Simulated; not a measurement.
**LuN (Fm-3m): converging a phonon calculation**

Aim: how dense must the meshes and how high the cutoff be for the phonons of LuN (Fm-3m)?

Program: an electronic-structure code. Level of theory: DFT PBEsol, scalar-relativistic, plane waves, PAW; PAW set soft_1. Results are calculated unless marked as measured.

## Step 1: Set-up

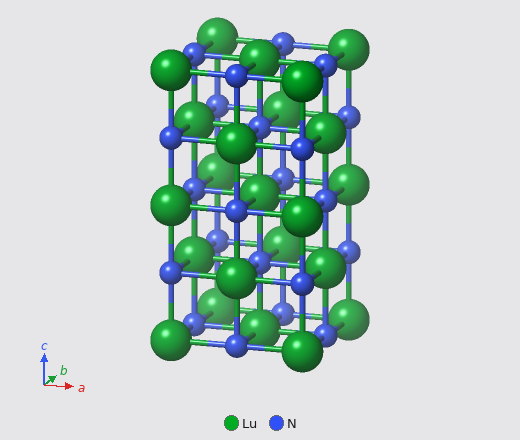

The cell as given, slightly off an axis (lutetium green, nitrogen blue). 1×1×2 cells are drawn. This picture shows the conventional cell, with its axes. Some periodic images of atoms are drawn too.

## Step 2: Relaxing to small forces for the phonons

Phonons need a cell at rest on their own settings, so the relaxation is repeated with tight tolerances on forces and stress on the k mesh and occupations of the first response run.

Contents of input.yaml:

```yaml
crystal:
  lattice:
    - [0.0, 2.3508731303, 2.3508731303]
    - [2.3508731303, 0.0, 2.3508731303]
    - [2.3508731303, 2.3508731303, 0.0]
  atoms:
    - { symbol: Lu, position: [0.0, 0.0, 0.0] }
    - { symbol: "N", position: [0.5, 0.5, 0.5] }
kpoints:
  mp_grid: { grid: [16, 16, 16] }
hamiltonian:
  xc: pbesol
  pseudopotentials: { kind: paw, paw: { folder: soft_1 }, xc_functional: pbe }
scf:
  occupations: { method: methfessel_paxton, width: 0.2 }
output:
  forces: true
  stress: true
  eigenvalues: true
  write_density: true
  write_potential: true
  elf: true
  volumetric_format: npy
relax:
  adjacent_minimum: "off"
  f_tol: 0.001
  max_steps: 60
  cell: { stress_tol: 0.01 }
```

Started as:

```
$ dft run input.yaml --threads 4 --pin off --max-ram 10240MiB --backend cpu --events-out ev --progress --plain --runs-dir out
```

Numbers of over 12 decimals in the logs are rounded to 6 here.

The program printed:

```text
Engine: dft, aarch64-unknown-linux-gnu
Pseudopotentials: kind: paw
Pseudopotential: Lu, paw, valence charge 25, recommended cutoff 420 eV (normal), soft_1/Lu.paw
Pseudopotential: N, paw, valence charge 5, recommended cutoff 420 eV (normal), soft_1/N.paw
Functional definition: PBEsol
  exchange = pbesol_x
  correlation = pbesol_c
Crystal: 2 atoms, lattice volume = 25.985 Å³
[...]
--- Relaxed structure (1 steps of the walk, 1 accepted, 1 SCFs on fresh bases) ---
  F+E_penalty+E_count = -14994.44424507 eV   max|allowed force component| = 6.179e-30 eV/Å   (the final SCF, on the basis selected at the relaxed cell)
  cell:  # Å, volume = 25.9847 Å³
    - [0.0, 2.3508731303, 2.3508731303]
    - [2.3508731303, 0.0, 2.3508731303]
    - [2.3508731303, 2.3508731303, 0.0]
  atoms:
    - { symbol: Lu, position: [0.0, 0.0, 0.0] }
    - { symbol: N, position: [0.5, 0.5, 0.5] }
[key lines of the parts left out:]
SCF converged after 7 iterations
Free energy (F): -14994.444245 eV
Fermi energy:    17.218140 eV
P = ⅓ Tr σ = 0.0038 GPa (0.038 kbar)
```

Elapsed: 3.1 s, on 4 threads of Arm Neoverse V2, shared host; peak memory 0.39 GiB; 11 s of CPU time.

Little changed from the start: no atom moved by 0.005 Å and no cell edge by 0.1 %.

This step gave:

| Property | Result |
| --- | --- |
| pressure | 0.003813 GPa |
| volume per atom | 12.99 Å³ |
| gap on the k-mesh | 0 eV |

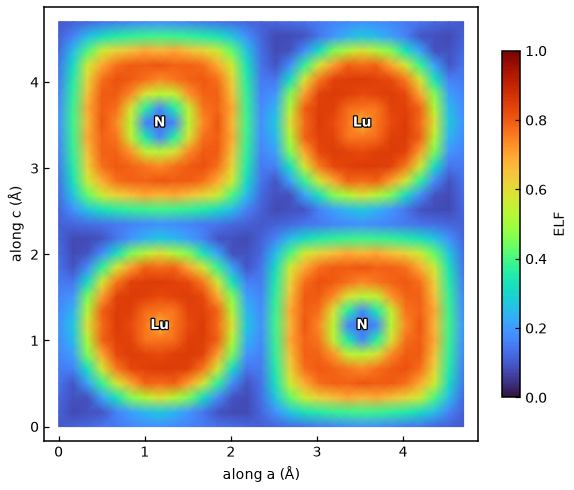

ELF in the ac plane of the conventional cell at fractional y = 0.000, with atoms of Lu and N within 0.2 Å of it. It is the smooth field of the valence electrons, not physical close to the nuclei. The map starts off the cell's origin, so that atoms lie inside it.

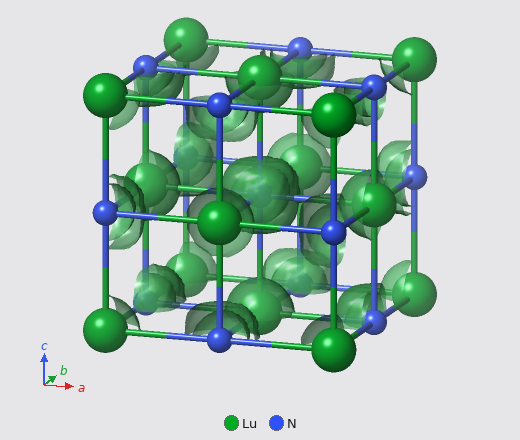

Surface of ELF = 0.78.

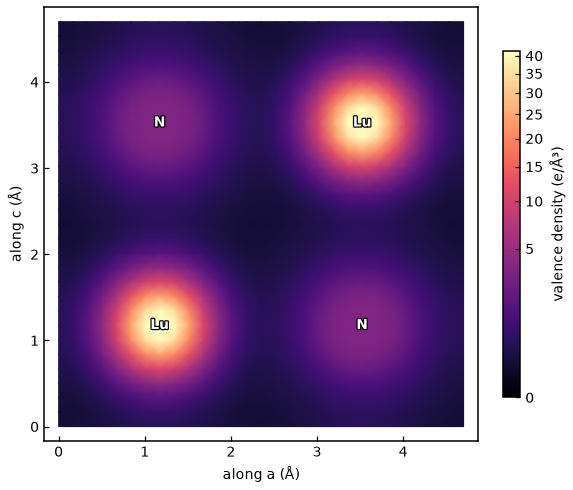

Valence density in the ac plane of the conventional cell at fractional y = 0.000, with atoms of Lu and N within 0.2 Å of it. It is the smooth field of the valence electrons, not physical close to the nuclei. The map starts off the cell's origin, so that atoms lie inside it. The colour scale is stretched toward low values.

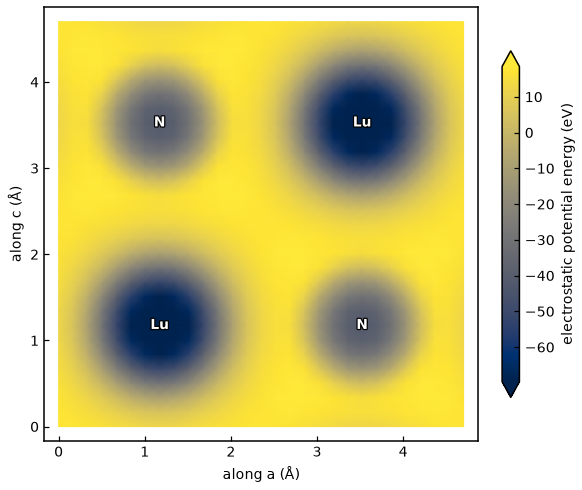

Electrostatic potential energy in the ac plane of the conventional cell at fractional y = 0.000, with atoms of Lu and N within 0.2 Å of it. With pseudopotentials it is smooth inside the atoms' cores, unlike the true potential. The map starts off the cell's origin, so that atoms lie inside it.

The forces vanish by symmetry and the pressure is 0.004 GPa, within the tolerances set. The cell now holds 12.99 Å³/atom.

## Step 3: The dispersion

Stability and thermal properties need the whole zone. Linear response on a 4×4×4 q mesh gives force constants as far as a supercell of that size would.

input.yaml, the sections that differ from step 2:

```yaml
output:
  eigenvalues: true
phonons:
  method: dfpt
  qmesh: [4, 4, 4]
  temperatures: { t_max: 1000, t_step: 50 }
  qpath:
    path:
      - [[0.0, 0.0, 0.0], [0.5, 0.0, 0.5], [0.625, 0.25, 0.625]]
      - [[0.375, 0.375, 0.75], [0.0, 0.0, 0.0], [0.5, 0.5, 0.5], [0.5, 0.25, 0.75], [0.5, 0.0, 0.5]]
    npoints: 10
# crystal, kpoints, hamiltonian, scf: as in step 2
# relax: removed
```

The program printed:

```text
[...]
Crystal: 2 atoms, lattice volume = 25.985 Å³
Basis set: ecut = 420 eV, 531 PW (Γ), exchange–correlation on 48×48×48 points (8 copies of the dense FFT grid, shifted against one another)
Bands: 19, of which v1, the nominal top of the filled ones, is band 15 counted from 1 (14 counted from 0)
Symmetry: 48 space group operations
k-points: 145 of 4096
[...]
SCF iter   1: F=—  HF=-14994.532428 eV  |F-HF|=—  |Δ(HF+E_count)|=         —  Δρ=5.03e-2  dr2=4.87e-1  ethr=3.10e-3  ⟨swp⟩=5.3  Hψ=15748  notcnv=0
[...]
SCF iter  12: F=-14994.444245 eV  HF=-14994.444245 eV  |F-HF|=0.00e0  |Δ(HF+E_count)|=  7.28e-12  S|Δr|=    0.00e0  Δρ=1.14e-7  dr2=3.22e-12  ethr=1.00e-12  ⟨swp⟩=9.9  Hψ=21307  notcnv=0
SCF 1 converged in 12 iterations: F = -14994.444245 eV  dr2 = 3.22e-12
[...]
SCF iter   1: F=—  HF=-14994.444245 eV  |F-HF|=—  |Δ(HF+E_count)|=         —  Δρ=2.12e-7  dr2=1.25e-11  ethr=1.86e-8  ⟨swp⟩=6.1  Hψ=30650  notcnv=0
eigensolver tolerance schedule: the retry pair's looser diagonalisation over-reported the residual by 445441.06 of it (diagonalisation noise at an unbounded share of the residual, at the tolerance the schedule requests for it); recorded, not acted on — ethr = c·dr2/N_el stays at c = 1.0e-1
[...]
SCF iter   2: F=—  HF=-14994.444245 eV  |F-HF|=—  |Δ(HF+E_count)|=   1.31e-7  S|Δr|=    0.00e0  Δρ=1.58e-7  dr2=6.52e-12  ethr=1.00e-12  ⟨swp⟩=7.1  Hψ=22771  notcnv=0
SCF iter   3: F=-14994.444245 eV  HF=-14994.444245 eV  |F-HF|=3.64e-12  |Δ(HF+E_count)|=    0.00e0  S|Δr|=    0.00e0  Δρ=8.29e-8  dr2=1.77e-12  ethr=1.00e-12  ⟨swp⟩=3.3  Hψ=8867  notcnv=0
SCF 2 converged in 3 iterations: F = -14994.444245 eV  dr2 = 1.77e-12
phonons: the bands overlap, so this run is a metal and interpolates without the dipole-dipole term. If the crystal is really an insulator or semiconductor, its LO-TO splitting is missing
NSCF: frozen V_eff on 145 k-points
WARN: eigensolver did not converge in 10 slots of this pass, the one above among them; of largest residual over every band (k=113): 1 band(s) unlocked (lowest unlocked band 18, counted from 0; max residual 3.72e-3 eV among the unlocked bands, 3.72e-3 eV over every band); of lowest unlocked band (k=49): band 18
[...]
DFPT response loops at q = (0, 0, 0) (fractional): preconditioner auto → Kerker (q_TF=auto, 2.794 Å⁻¹) (partly filled bands, converged f_vac=0.000); β = 1.00, the filter's whole step (`scf.mixing.beta` (0.50) is not read by the response loops under this deck's `scf.mixing.preconditioner`; to damp them name `kerker` or `kerker_dos`, under which they read `scf.mixing.beta`, and type it under 1.00, their step now; both keys bind the ground state too); Broyden in place of MSR1
[...]
SCF converged after 12 iterations
[...]
Free energy (F): -14994.444245 eV
[...]
Internal energy: -14994.444596 eV  (E = F + TS)
E sigma→0 (E₀):  -14994.444333 eV
Entropy (-TS):   0.000351 eV (0.176 meV/atom)
Fermi energy:    17.218139 eV
[...]
--- Band table (eV; the first three rows and the last of 145) ---
  k-point 0: bands = [... 11 lower, 14.1376, 17.3167, 17.3167, 17.3167, 20.3995, 20.3995, 20.3995, 20.8842]
  k-point 1: bands = [... 11 lower, 14.1377, 16.9779, 17.1404, 17.1404, 20.4484, 20.5226, 20.5226, 21.1912]
  k-point 2: bands = [... 11 lower, 14.1383, 16.2345, 16.7072, 16.7072, 20.5289, 20.8608, 20.8608, 21.9459]
  k-point 144: bands = [... 11 lower, 14.1267, 14.8179, 14.9609, 14.9609, 21.4807, 21.4807, 25.6939, 26.2944]
--- Phonons (Γ-DFPT): 2 representative perturbations + reference (Σ response iterations 6) ---
  ASR residual: 6.519e-5 → 0.000e0 eV/Å²; symmetrization residual: 1.680e-6 eV/Å²
  ASR residual per site (eV/Å²): 1.74e-5 6.52e-5
  Γ frequencies (cm⁻¹): 0.00 0.00 0.00 235.29 235.29 235.29
--- Phonons (arbitrary-q DFPT): 8 irreducible q on the 4×4×4 mesh ---
  q = [0.0000, 0.0000, 0.0000] (star 1, of the zone-centre solve; hermiticity 1.27e-6, symmetrization 5.24e-12): 0.00 0.00 0.00 235.29 235.29 235.29
  q = [0.0000, 0.0000, 0.2500] (star 8, 2 solved perturbations on 2176 of 4096 k-point pairs; hermiticity 7.82e-8, symmetrization 9.24e-13): 82.17 82.17 156.95 363.69 363.69 562.08
[...]
q = [0.0000, 0.2500, 0.2500] (star 6, 4 solved perturbations in 3616 linear systems a pass and spin channel, the states on 1160 of 4096 k-point pairs; hermiticity 1.39e-7, symmetrization 2.39e-13): 96.90 96.90 149.90 320.77 320.77 545.28
[...]
sum rule: each row above includes the acoustic sum rule's correction from the zone centre's row sums; it moved no ω² by more than (1.13 cm⁻¹)²
  mesh force constants: q→R imaginary residual 9.27e-19; ASR residual 6.519e-5 → 0.000e0 eV/Å²; symmetrization residual 5.329e-15 eV/Å²
  interpolated dispersion: 62 rows × 6 modes
  density of states and harmonic sums: on the 24×24×24 q-mesh, interpolated from the force constants of a 4×4×4 supercell (no non-analytic term)
  largest difference from the sums on the solved wave vectors: F 1.03e-2 eV, S 1.43e-5 and C_V 4.02e-6 eV/K
  zero-point energy: 0.108180 eV/cell   skipped modes (ω ≤ 0): 3   left out of the sums: 3.62e-5 of the cell's modes: C_V's classical limit lies that fraction below 3 k_B per atom; for a crystal, a wire or a layer, F and S can be off by more, and a phonons.interpolated_qmesh denser along its periods is the remedy for the sampling
```

Wall time 7.1 min (4 threads); peak memory 5.2 GiB.

In the SCF lines HF is the Harris–Foulkes energy and dr2 the Hartree energy of the density residual, in eV; the loop may stop once dr2 is under the threshold and the program's other checks hold. Hψ counts applications of the Hamiltonian.

This step gave:

| Property | Result |
| --- | --- |
| sum-rule residual before enforcement | 6.52e-5 eV/Å² |
| lowest frequency on the path | 0 cm⁻¹ |
| point group | m-3m |
| highest frequency on the path or at a solved wavevector | 600.8 cm⁻¹ |
| mean frequency | 290.9 cm⁻¹ |
| Debye temperature (second moment) | 620 K |
| logarithmic mean frequency | 241 cm⁻¹ |
| highest optical mode at the zone centre (no LO-TO term) | 235.3 cm⁻¹ |
| lowest optical zone-centre mode | 235.3 cm⁻¹ |
| lowest mode on the q mesh (acoustic modes at Γ apart) | 82.17 cm⁻¹ |
| zero-point energy per atom | 54.09 meV |
| heat capacity at 300 K | 20.65 J/(mol atoms K) |
| vibrational entropy at 300 K | 23.72 J/(mol atoms K) |

Frequencies (cm⁻¹) solved at each irreducible wavevector; negative means imaginary. Frequencies by wavevector, by row:

| q in reciprocal lattice units | star | mode 1 | mode 2 | mode 3 | mode 4 | mode 5 | mode 6 |
| --- | --- | --- | --- | --- | --- | --- | --- |
| 0 0 0 | 1 | 0 | 0 | 0 | 235.3 | 235.3 | 235.3 |
| 0 0 0.25 | 8 | 82.2 | 82.2 | 156.9 | 363.7 | 363.7 | 562.1 |
| 0 0 -0.5 | 4 | 107 | 107 | 225.5 | 429.3 | 429.3 | 586.3 |
| 0 0.25 0.25 | 6 | 96.9 | 96.9 | 149.9 | 320.8 | 320.8 | 545.3 |
| 0 0.25 -0.5 | 24 | 119.5 | 137.9 | 191 | 393.2 | 443 | 526.3 |
| 0 0.25 -0.25 | 12 | 105.9 | 133.5 | 190.1 | 408.4 | 430.9 | 558.7 |
| 0 -0.5 -0.5 | 3 | 126.2 | 126.2 | 179.7 | 322.6 | 322.6 | 484.6 |
| 0.25 -0.5 -0.25 | 6 | 155.8 | 159.1 | 159.1 | 443.8 | 443.8 | 483.9 |

Interpolated from a 4×4×4 q mesh. The phonon branches at the labelled points (cm⁻¹):

| point | branch 1 | branch 2 | branch 3 | branch 4 | branch 5 | branch 6 |
| --- | --- | --- | --- | --- | --- | --- |
| Γ | 0 | 0 | 0 | 235 | 235 | 235 |
| X | 126 | 126 | 180 | 323 | 323 | 485 |
| U | 127 | 167 | 170 | 400 | 458 | 484 |
| jump to K | 127 | 167 | 170 | 400 | 458 | 484 |
| Γ | 0 | 0 | 0 | 235 | 235 | 235 |
| L | 107 | 107 | 226 | 429 | 429 | 586 |
| W | 156 | 159 | 159 | 444 | 444 | 484 |
| X | 126 | 126 | 180 | 323 | 323 | 485 |

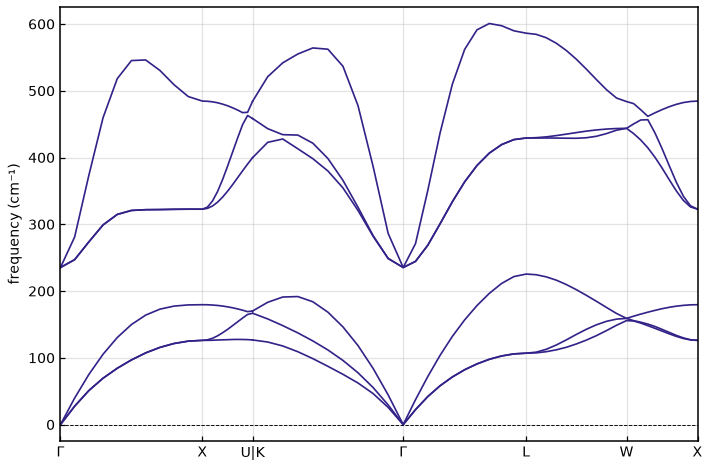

Phonon branches along the path.

Symmetry leaves 8 wavevectors to solve. The lowest mode among them, the acoustic zeros apart, lies at q = (0, 0, 0.25) and is real, 82.2 cm⁻¹.

## Step 4: Another q mesh, q mesh 2×2×2

The q mesh is changed to 2×2×2, to see how far the force constants must reach.

Changes to input.yaml since step 3:

```diff
@@ -19,3 +19,3 @@
   method: dfpt
-  qmesh: [4, 4, 4]
+  qmesh: [2, 2, 2]
   temperatures: { t_max: 1000, t_step: 50 }
```

The program printed:

```text
[...]
Crystal: 2 atoms, lattice volume = 25.985 Å³
Basis set: ecut = 420 eV, 531 PW (Γ), exchange–correlation on 48×48×48 points (8 copies of the dense FFT grid, shifted against one another)
Bands: 19, of which v1, the nominal top of the filled ones, is band 15 counted from 1 (14 counted from 0)
Symmetry: 48 space group operations
k-points: 145 of 4096
[...]
k-point 144: bands = [... 11 lower, 14.1267, 14.8179, 14.9609, 14.9609, 21.4807, 21.4807, 25.6939, 26.2944]
[...]
ASR residual: 6.519e-5 → 0.000e0 eV/Å²; symmetrization residual: 1.680e-6 eV/Å²
  ASR residual per site (eV/Å²): 1.74e-5 6.52e-5
  Γ frequencies (cm⁻¹): 0.00 0.00 0.00 235.29 235.29 235.29
--- Phonons (arbitrary-q DFPT): 3 irreducible q on the 2×2×2 mesh ---
[...]
interpolated dispersion: 62 rows × 6 modes
[...]
[key lines of the parts left out:]
SCF converged after 12 iterations
Free energy (F): -14994.444245 eV
Fermi energy:    17.218139 eV
```

Run time: 60 s. Hardware: 4 threads; peak memory 1.7 GiB; 3.8 min of CPU time.

Frequencies (cm⁻¹) solved at each irreducible wavevector; negative means imaginary. Frequencies by wavevector, by row:

| q in reciprocal lattice units | star | mode 1 | mode 2 | mode 3 | mode 4 | mode 5 | mode 6 |
| --- | --- | --- | --- | --- | --- | --- | --- |
| 0 0 0 | 1 | 0 | 0 | 0 | 235.3 | 235.3 | 235.3 |
| 0 0 -0.5 | 4 | 107 | 107 | 225.5 | 429.3 | 429.3 | 586.3 |
| 0 -0.5 -0.5 | 3 | 126.2 | 126.2 | 179.7 | 322.6 | 322.6 | 484.6 |

The mean frequency is 279.3 cm⁻¹, -11.6 cm⁻¹ against the base run.

## Step 5: Another q mesh, k-mesh 18×18×18, q mesh 3×3×3

The q mesh is changed to 3×3×3, to see how far the force constants must reach; the k mesh is 18×18×18, against 16×16×16 in the base run, so that the q mesh divides it.

Changes to input.yaml since step 4:

```diff
@@ -9,3 +9,3 @@
 kpoints:
-  mp_grid: { grid: [16, 16, 16] }
+  mp_grid: { grid: [18, 18, 18] }
 hamiltonian:
@@ -19,3 +19,3 @@
   method: dfpt
-  qmesh: [2, 2, 2]
+  qmesh: [3, 3, 3]
   temperatures: { t_max: 1000, t_step: 50 }
```

The program printed:

```text
[...]
Crystal: 2 atoms, lattice volume = 25.985 Å³
Basis set: ecut = 420 eV, 531 PW (Γ), exchange–correlation on 48×48×48 points (8 copies of the dense FFT grid, shifted against one another)
Bands: 19, of which v1, the nominal top of the filled ones, is band 15 counted from 1 (14 counted from 0)
Symmetry: 48 space group operations
k-points: 195 of 5832
[...]
k-point 194: bands = [... 11 lower, 14.1242, 14.8581, 14.8994, 15.0461, 20.8517, 22.1225, 25.6549, 26.2938]
[...]
ASR residual: 6.300e-5 → 0.000e0 eV/Å²; symmetrization residual: 1.564e-6 eV/Å²
  ASR residual per site (eV/Å²): 2.67e-5 6.30e-5
  Γ frequencies (cm⁻¹): 0.00 0.00 0.00 233.18 233.18 233.18
--- Phonons (arbitrary-q DFPT): 4 irreducible q on the 3×3×3 mesh ---
[...]
interpolated dispersion: 62 rows × 6 modes
[...]
[key lines of the parts left out:]
SCF converged after 12 iterations
Free energy (F): -14994.444150 eV
Fermi energy:    17.224916 eV
```

Wall time 4.4 min (4 threads); peak memory 4 GiB; 17 min of CPU time.

The mean frequency is 288.3 cm⁻¹, -2.6 cm⁻¹ against the base run, whose k mesh differs too.

(Part 1 of 4 ends here.)

[Logs are printed without paths, hosts, clocks, repeated set-up lines and the standing remarks that a program may print on its own settings, such as how far it seeks lower states.]

[Hosts, paths, dates, database ids (printed as entryN), source tags and the programs' standing remarks are cut or masked in the printed files.]
